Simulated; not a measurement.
## V_Cl in Li2ZnCl4 (Fd-3m): charge-transition levels and formation energies

Charge states of V_Cl in Li2ZnCl4 (Fd-3m), set against the band edges. Model: a cell of 56 host atoms with 1 Cl taken out.

Program: an electronic-structure code. Level of theory: place-levels on PBEsol runs: charge-transition levels and formation energies with image-charge correction and potential alignment at the atomic sites. Results are calculated unless marked as measured.

## 1. The starting structure

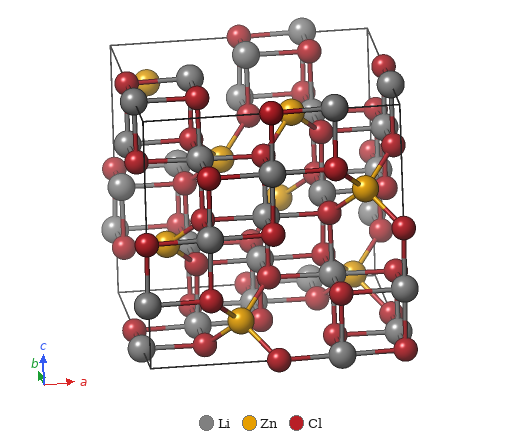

The starting structure, seen slightly off an axis (lithium grey, zinc orange, chlorine red). Bonds to atoms that aren't drawn are left out. Some periodic images of atoms are drawn too.

The cell holds 55 atoms: 16 Li, 8 Zn and 31 Cl. Its edges and angles: a = 10.231 Å, b = 10.231 Å, c = 10.231 Å, α = 90.0°, β = 90.0°, γ = 90.0°. It derives from Li2ZnCl4 (space group Fd-3m). Nearest the centre at fractional (0.378, 0.622, 0.622): Zn22 at 2.27 Å, Li12 at 2.52 Å, Li6 at 2.52 Å, Li1 at 2.52 Å, Cl50 at 3.52 Å, Cl55 at 3.52 Å, Cl32 at 3.52 Å, Cl47 at 3.62 Å.

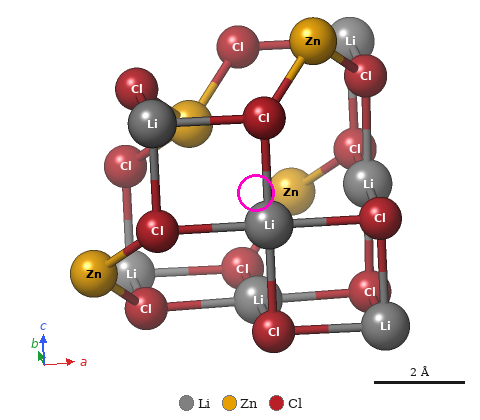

The atoms within 5 Å of the centre. A ring marks the centre wherever it is empty.

Known beforehand: the electronic dielectric constant, 3.24, and the static one, 8.06, computed on the host (DFPT, PBEsol).

The cell's shortest repeat is 10.2 Å.

## 2. Charge states

Levels follow from differences of total energies between charge states, each relaxed by itself.

Random displacements of about 0.05 Å break the site symmetry at the start, so that the relaxation can reach a distorted minimum if there is one. Forces are taken at the zone centre alone. The cell holds 1 electron more than the neutral one, with a uniform background that keeps it neutral on the whole.

One state's input; the others differ in charge, spin, start and seed, and in occupations where the table says so.

qm1.relax/input.yaml reads:

```yaml
crystal:
  lattice:
    - [10.2311792, 0.0, 0.0]
    - [0.0, 10.2311792, 0.0]
    - [0.0, 0.0, 10.2311792]
  atoms:
    - { symbol: Li, position: [0.375, 0.375, 0.625] }
    - { symbol: Li, position: [0.375, 0.875, 0.125] }
    - { symbol: Li, position: [0.875, 0.375, 0.125] }
[... 3 atom lines left out ...]
    - { symbol: Li, position: [0.875, 0.125, 0.375] }
[... 5 atom lines left out ...]
    - { symbol: Li, position: [0.125, 0.375, 0.875] }
[... 2 atom lines left out ...]
    - { symbol: Li, position: [0.625, 0.875, 0.875] }
[... 2 atom lines left out ...]
    - { symbol: Zn, position: [0.5, 0.0, 0.5] }
    - { symbol: Zn, position: [0.5, 0.5, 0.0] }
    - { symbol: Zn, position: [0.25, 0.25, 0.25] }
[... 1 atom line left out ...]
    - { symbol: Zn, position: [0.75, 0.25, 0.75] }
[... 5 atom lines left out ...]
    - { symbol: Cl, position: [0.37163131, 0.37163131, 0.87163131] }
    - { symbol: Cl, position: [0.37163131, 0.87163131, 0.37163131] }
[... 2 atom lines left out ...]
    - { symbol: Cl, position: [0.37836869, 0.37836869, 0.37836869] }
    - { symbol: Cl, position: [0.37836869, 0.87836869, 0.87836869] }
[... 6 atom lines left out ...]
    - { symbol: Cl, position: [0.12836869, 0.37163131, 0.62836869] }
[... 2 atom lines left out ...]
    - { symbol: Cl, position: [0.62836869, 0.87163131, 0.62836869] }
[... 1 atom line left out ...]
    - { symbol: Cl, position: [0.12836869, 0.62836869, 0.37163131] }
[... 1 atom line left out ...]
    - { symbol: Cl, position: [0.62836869, 0.62836869, 0.87163131] }
[... 1 atom line left out ...]
    - { symbol: Cl, position: [0.12163131, 0.87836869, 0.62163131] }
    - { symbol: Cl, position: [0.62163131, 0.37836869, 0.62163131] }
[... 2 atom lines left out ...]
    - { symbol: Cl, position: [0.12163131, 0.62163131, 0.87836869] }
[... 1 atom line left out ...]
    - { symbol: Cl, position: [0.62163131, 0.62163131, 0.37836869] }
  supercell: [1, 1, 1]
  defects: [{ vacancy: 25 }]
total_charge: -1
basis:
  ecutwfc: 420
  xc_grid: 2
hamiltonian:
  xc: pbesol
kpoints:
  mp_grid: { grid: [1, 1, 1] }
scf:
  occupations: { method: fixed }
  max_iter: 80
output:
  forces: true
  charged_corrections: { epsilon: 3.24, static_epsilon: 8.06 }
relax:
  f_tol: 0.02
  max_steps: 80
  random_displacement: { amplitude: 0.05, seed: 1551 }
checkpoint:
  write: "../qm1.relax.run"
  compress: false
  write_wavefunctions: true
  write_every: 100000
```

Command:

```bash
dft run input.yaml --threads 4 --pin off --max-ram 6594MiB --backend cpu --events-out ev --progress --plain --runs-dir out
```

The run of this state that the levels use, under PBEsol:

qm1.point/input.yaml reads:

```yaml
crystal:
  checkpoint: "../qm1.relax.run"
  host: checkpoint
total_charge: -1
basis:
  ecutwfc: 420
  xc_grid: 2
hamiltonian:
  xc: pbesol
kpoints:
  mp_grid: { grid: [1, 1, 1] }
scf:
  occupations: { method: fixed }
  max_iter: 80
output:
  forces: true
  eigenvalues: true
  charged_corrections:
    epsilon: 3.24
    static_epsilon: 8.06
    defect_position: [0.378276, 0.621724, 0.621724]
  eigenstates: { localisation: true }
  populations: true
  band_densities: [{ bands: [v1, v1] }, { bands: [c1, c1] }]
  write_density: true
  write_potential: true
  volumetric_format: npy
checkpoint:
  read: "../qm1.relax.run"
  write: "../qm1.point.run"
  compress: false
  write_wavefunctions: false
  write_every: 100000
```

Relaxations under PBEsol at the zone centre alone; times on 4 threads of Arm Neoverse V2, shared host:

| charge | moment (μB) | occupations | outcome | steps | largest displacement against the far atoms (Å) | time |
| --- | --- | --- | --- | --- | --- | --- |
| −1 | 0 | fixed | converged | 12 | 1.33 | 54 s |
| 0 | 1 | fixed | converged | 5 | 0.25 | 51 s |
| +1 | 0 | fixed | converged | 7 | 0.95 | 35 s |

Single points under PBEsol at the zone centre alone; times on 4 threads of Arm Neoverse V2, shared host:

| charge | moment (μB) | occupations | outcome | time |
| --- | --- | --- | --- | --- |
| −1 | 0 | fixed | converged | 5.2 s |
| 0 | 1 | fixed | converged | 17 s |
| +1 | 0 | fixed | converged | 5.3 s |

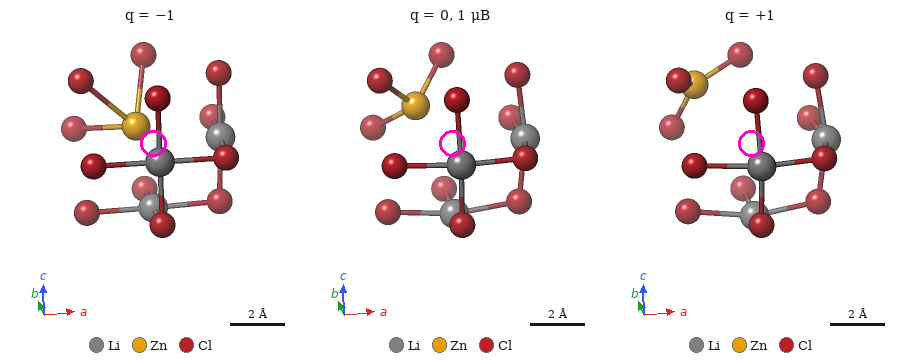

The structures near the centre after relaxation with PBEsol, by charge. A ring marks the centre wherever it is empty.

Distances (Å) from the ideal centre to the nearest atoms after relaxation with PBEsol:

| charge | moment (μB) | 1. | 2. | 3. | 4. | 5. | 6. |
| --- | --- | --- | --- | --- | --- | --- | --- |
| −1 | 0 | Zn 0.96 | Li 2.52 | Li 2.53 | Li 2.55 | Cl 3.43 | Cl 3.44 |
| 0 | 1 | Zn 2.08 | Li 2.74 | Li 2.75 | Li 2.75 | Cl 3.45 | Cl 3.45 |
| +1 | 0 | Li 2.84 | Li 2.85 | Li 2.85 | Zn 3.24 | Cl 3.48 | Cl 3.49 |

## 3. Placing the levels, PBEsol

A charged cell interacts with its images and the background, and its potential has another zero than the host's. place-levels removes the first by a point-charge model, screened by the static dielectric constant since the ions have relaxed around the charge, and the second by comparing potentials at atoms far from the defect.

The host is a run of the defect-free crystal in the same cutoffs, grids and k-points, so that basis and sampling errors cancel in part in the differences. Chemical potentials are energies per atom of Cl (Cl2 molecule), run with the same functional and cutoff.

levels.point.yaml reads:

```yaml
host:
  run: host.point.run
states: [qm1.point.run, q0_M1.point.run, qp1.point.run]
geometry_from:
  qm1.point.run: qm1.relax.run
  q0_M1.point.run: q0_M1.relax.run
  qp1.point.run: qp1.relax.run
  host.point.run: host.relax.run
chemical_potentials:
  Cl:
    energy: -1060.711994
    dataset: "<sha256 of the dataset>"
```

Command:

```bash
dft place-levels levels.point.yaml -- --threads 4 --pin off --max-ram 6594MiB
```

Numbers of over 12 decimals in the logs are rounded to 6 here.

The program printed:

```text
[... repeated set-up lines and file paths are left out, and long positions are rounded to six places ...]
(+1/0) 3.452 eV above the valence edge, 0.739 eV under the conduction edge; not on the lower envelope
(0/-1) 3.004 eV above the valence edge, 1.187 eV under the conduction edge; not on the lower envelope
(+1/-1) 3.228 eV above the valence edge, 0.963 eV under the conduction edge: charges between them are lowest nowhere
formation energy of charge +1: +0.187 eV with the Fermi level at the valence edge
formation energy of charge 0: +3.638 eV with the Fermi level at the valence edge
formation energy of charge -1: +6.642 eV with the Fermi level at the valence edge
  edges by pbesol, gap 4.191 eV; the host is sampled to repeats of 10.23 Å
  the defect's cells are sampled to repeats of 10.23 Å, like sampling
  charge +1: -62467.6523 eV with its correction of +0.047 eV, at epsilon 8.06, aligned at sites: -0.2251 eV, mean over 29 atomic sites at or beyond 5.12 Å from the host's site at [0.3784, 0.6216, 0.6216] by the defect at [0.3783, 0.6217, 0.6217], with [...]
  charge 0: +0.012 eV for its dipole among its images, +0.000 omitted
  charge -1: -62456.8148 eV with its correction of +0.440 eV, at epsilon 8.06, aligned at sites: -0.1396 eV, mean over 29 atomic sites at or beyond 5.12 Å from the host's site at [0.3784, 0.6216, 0.6216] by the defect at [0.3783, 0.6217, 0.6217], with [...]
  of the host: its band edges are its mesh's, and a band can turn off it. A run with kpoints.band_path: { path: [VBM, CBM], npoints: 1 } finds the zone's; [...]
  of states[2] (qp1.point.run): how wide its charge is, is not read beside other atoms or cores, and a band state would take no correction. [...]
  of states[1] (q0_M1.point.run): its only k-point is the zone centre, where a defect's energies can be off by tenths of an eV or more: see "From the zone centre to a mesh" in the quickstart; [...]
  of states[0] (qm1.point.run): how wide its charge is, is not read beside other atoms or cores, and a band state would take no correction. [...]
```

It took 0.27 s on 4 threads of Arm Neoverse V2, shared host.

Under PBEsol the gap is 4.19 eV, (+1/0) 3.45, (0/−1) 3.00 eV; the steps are inverted, so the lowest state changes at (+1/−1) 3.23 eV.

Levels between the charges placed, in eV above the valence top:

|  | gap (eV) | (+1/0) | (0/−1) |
| --- | --- | --- | --- |
| PBEsol | 4.19 | 3.45 | 3.00 |

Corrections by state:

| charge | moment (μB) | image terms and alignment (eV) | band filling (eV) | ε used | over the lowest of its charge, as the program ranks them, band filling apart (eV) |
| --- | --- | --- | --- | --- | --- |
| +1 | 0.0 | 0.047 | - | 8.06 | 0.000 |
| 0 | 1.0 | 0.012 | - | - | 0.000 |
| −1 | 0.0 | 0.440 | - | 8.06 | 0.000 |

From the program's caveats on the states, each cut to its opening words:

- charge +1, −1: how wide its charge is, is not read beside other atoms or cores, and a band state would take no correction
- charge +1, 0 (1 μB), −1: its only k-point is the zone centre, where a defect's energies can be off by tenths of an eV or more
- charge 0 (1 μB): its displacements don't fall off away from the defect: farther atoms stand 0.019 Å off the host's places
- charge −1: its alignment with the host at atomic sites is doubtful: the mean over the far sites moves by +0.0651 eV from their farther parts to their nearer, more than [...]
- charge −1: the far atoms show a dipole or second moment of the defect's charge, for which the correction takes or leaves out 0.057 eV: further moments aren't read, and [...]
- charge −1: its displacements don't fall off away from the defect: farther atoms stand 0.032 Å off the host's places

Chemical potentials of the elements' reference phases, run alike. Formation energies (elemental references), with the Fermi level at the valence top and at the conduction bottom (gap 4.19 eV):

| charge | at valence top (eV) | at conduction bottom (eV) | correction included (eV) |
| --- | --- | --- | --- |
| +1 | 0.19 | 4.38 | 0.05 |
| 0 | 3.64 | 3.64 | 0.01 |
| −1 | 6.64 | 2.45 | 0.44 |

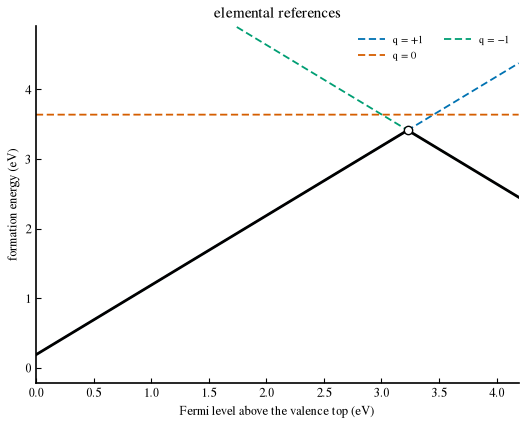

Formation energy against Fermi level; the thick line follows the lowest charge state and circles mark the transition levels.

The charge transition levels (eV, zero at the valence-band top of the host):

|  | conduction bottom | valence top |
| --- | --- | --- |
| V_Cl | 4.19 | 0.00 |

|  | level | energy (eV) |
| --- | --- | --- |
| V_Cl | (+1/−1) | 3.23 |

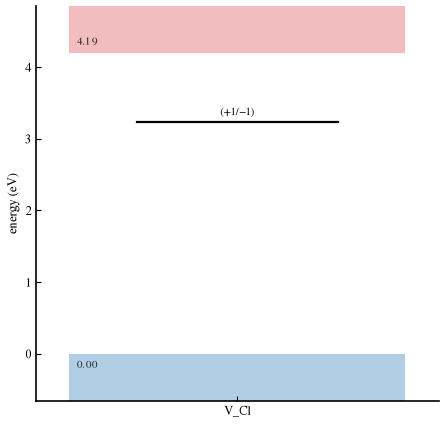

Charge transition levels. Shaded: valence and conduction bands.

## 4. Levels against the band edges, r2SCAN

r2SCAN on the same structure is run to see how far the result rests on the functional, though not on the errors that semilocal functionals share.

qm1.r2scan/input.yaml, as its differences from qm1.point/input.yaml of step 2:

```diff
@@ -5,6 +5,6 @@
 basis:
-  ecutwfc: 420
+  ecutwfc: 500
   xc_grid: 2
 hamiltonian:
-  xc: pbesol
+  xc: r2scan
 kpoints:
@@ -12,3 +12,3 @@
 scf:
-  occupations: { method: fixed }
+  occupations: { method: fermi_dirac, width: 0.01 }
   max_iter: 80
@@ -28,4 +28,3 @@
 checkpoint:
-  read: "../qm1.relax.run"
-  write: "../qm1.point.run"
+  write: "../qm1.r2scan.run"
   compress: false
```

The job ended after 20 s (4 threads; peak memory 1.5 GiB; 78 s of CPU time).

levels.r2scan.yaml reads:

```yaml
host:
  run: host.r2scan.run
states: [qm1.r2scan.run, q0_M1.r2scan.run, qp1.r2scan.run]
geometry_from:
  qm1.r2scan.run: qm1.relax.run
  q0_M1.r2scan.run: q0_M1.relax.run
  qp1.r2scan.run: qp1.relax.run
  host.r2scan.run: host.relax.run
chemical_potentials:
  Cl:
    energy: -1083.517615
    dataset: "<sha256 of the dataset>"
```

Command:

```bash
dft place-levels levels.r2scan.yaml -- --threads 4 --pin off --max-ram 6594MiB
```

The program printed:

```text
[...]
formation energy of charge +1: +0.237 eV with the Fermi level at the valence edge
formation energy of charge 0: +3.937 eV with the Fermi level at the valence edge
formation energy of charge -1: +7.387 eV with the Fermi level at the valence edge
  edges by r2scan, gap 5.016 eV; the host is sampled to repeats of 10.23 Å
[... the lines on each state left out ...]
```

It took 0.28 s on 4 threads.

Under r2SCAN the gap is 5.02 eV, (+1/0) 3.70, (0/−1) 3.45 eV; the steps are inverted, so the lowest state changes at (+1/−1) 3.57 eV; the stage before (PBEsol) gave a gap of 4.19 eV and levels within 0.45 eV of these.

## 5. A changed set-up

In this try the input is made faulty on purpose, to show what that does.

A choice is tested by changing it alone.

levels.try0.yaml is levels.point.yaml with these lines changed:

```diff
+epsilon: 3.24
+static_epsilon: 3.24
```

Command:

```bash
dft place-levels levels.try0.yaml -- --threads 4 --pin off --max-ram 6594MiB
```

The program printed:

```text
[...]
formation energy of charge +1: +0.405 eV with the Fermi level at the valence edge
formation energy of charge 0: +3.631 eV with the Fermi level at the valence edge
formation energy of charge -1: +6.844 eV with the Fermi level at the valence edge
  edges by pbesol, gap 4.191 eV; the host is sampled to repeats of 10.23 Å
[... the lines on each state left out ...]
```

Elapsed: 0.26 s, on 4 threads of Arm Neoverse V2, shared host.

The change: the electronic dielectric constant for relaxed ions.

Levels in eV above the valence top; the changed ones are not the defect's:

|  | gap (eV) | (+1/0) | (0/−1) |
| --- | --- | --- | --- |
| changed | 4.19 | 3.23 | 3.21 |
| as set up | 4.19 | 3.45 | 3.00 |

The largest shift is 0.23 eV.

## 6. Side by side

Levels between neighbouring charges, in eV above each run's own valence top:

|  | gap (eV) | (+1/0) | (0/−1) | CPU time a state at this stage (restarts are quicker than cold starts) |
| --- | --- | --- | --- | --- |
| PBEsol, zone centre alone | 4.19 | 3.45 | 3.00 | 34 s |
| r2SCAN on PBEsol structures, zone centre alone | 5.02 | 3.70 | 3.45 | 2.2 min |

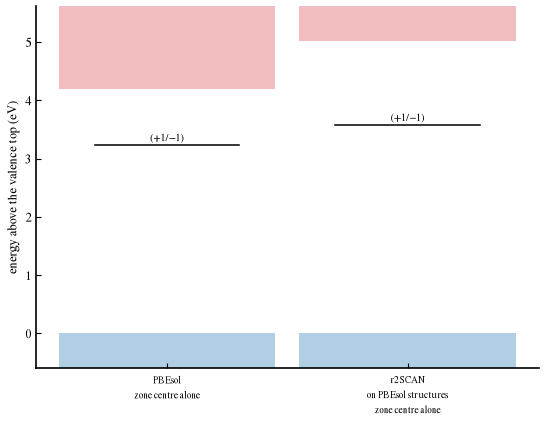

Levels between stable charges at each rung, each against its own band edges (shaded).

## 7. Summary of results

| Item | Value |
| --- | --- |
| gap of the host | 4.19 eV (PBEsol) |
| level (plus 1/0) | 3.45 eV above the valence top, not a change between lowest states |
| level (0/minus 1) | 3.00 eV above the valence top, not a change between lowest states |
| level (plus 1/minus 1) | 3.23 eV above the valence top |
| lowest of the charges placed, just above the valence top (0.02 eV) | +1 |
| lowest of the charges placed, just below the conduction bottom (0.02 eV) | −1 |
| lowest formation energy at mid-gap of the charges run, elemental references | 2.28 eV |

**Reading.** Of the charges placed (−1, 0 and +1), the lowest changes at 3.23 eV (+1/−1) above the valence top, in a gap of 4.19 eV. (+1/−1) passes over charge 0, which lies 0.22 eV above the two there; a lower structure or spin state of it, if missed, would change that. Charges above +1 and below −1 were not placed, so these runs say nothing of levels that involve them. States placed: +1 at 0 μB; 0 at 1 μB; −1 at 0 μB. Other spin states or structures, where not listed, weren't placed. The host's edges are those of its k-mesh, which holds the zone centre of the supercell; an edge off that mesh would narrow the gap. The program doubts the alignment of potentials for at least one state, a sign that the cell is small. What this leaves open: sampling at the zone centre alone can move energies of charged and open-shell states by tenths of an eV or more in cells of this size; PBEsol makes the gap too small and tends to spread out bound carriers; where a gas molecule sets a chemical potential or the host's formation energy, its binding is uncorrected.

[Logs are printed without paths, hosts, clocks, repeated set-up lines and the standing remarks that a program may print on its own settings, such as how far it seeks lower states.]

[Hosts, paths, dates, database ids (printed as entryN), source tags and the programs' standing remarks are cut or masked in the printed files.]

[Where a table of states has a column of steps, it counts the stored structures, which are thinned; the runs took as many ionic steps or more.]

[A defect's name tells the site on which it was built; relaxed atoms can leave that site.]

[For some hosts the program warned that the k-mesh of the response run may be too coarse for force constants and the static dielectric constant; such warnings are not shown here.]
